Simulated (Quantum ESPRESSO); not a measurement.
# Counting the atoms in a cell of Fe

Fe in the cubic space group Fm3̄m; a = 3.372 Å. This is the relaxed structure, by LDA in Quantum ESPRESSO.

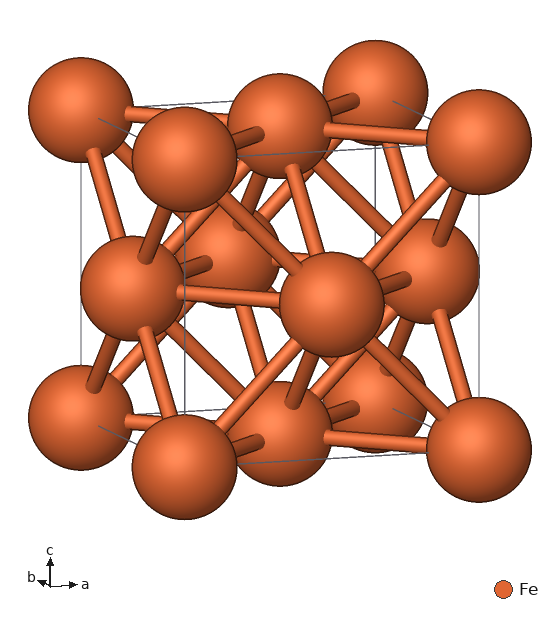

The picture shows more atoms than one cell owns: a corner is shared by eight cells, an edge by four and a face by two. That gives:

| element | place | drawn | share of each | atoms |
| --- | --- | --- | --- | --- |
| Fe | at a corner | 8 | 1/8 | 1 |
| Fe | on a face | 6 | 1/2 | 3 |

So the cell holds 4 Fe.

Its volume is 38.34 Å³ and the atoms in it weigh 223.38 u, so the density is 223.38 × 1.6605 / 38.34 = 9.68 g/cm³.

Run time: 2.2 min on 4 MPI ranks of AMD EPYC 9R45 (Zen 5), shared host (Quantum ESPRESSO's pw.x, cell relaxation, LDA, spin-polarised, Fe, 1 atom, k-mesh 18×18×18, cutoff 1224.5 eV).

[This study's Quantum ESPRESSO runs used version 7.5.]
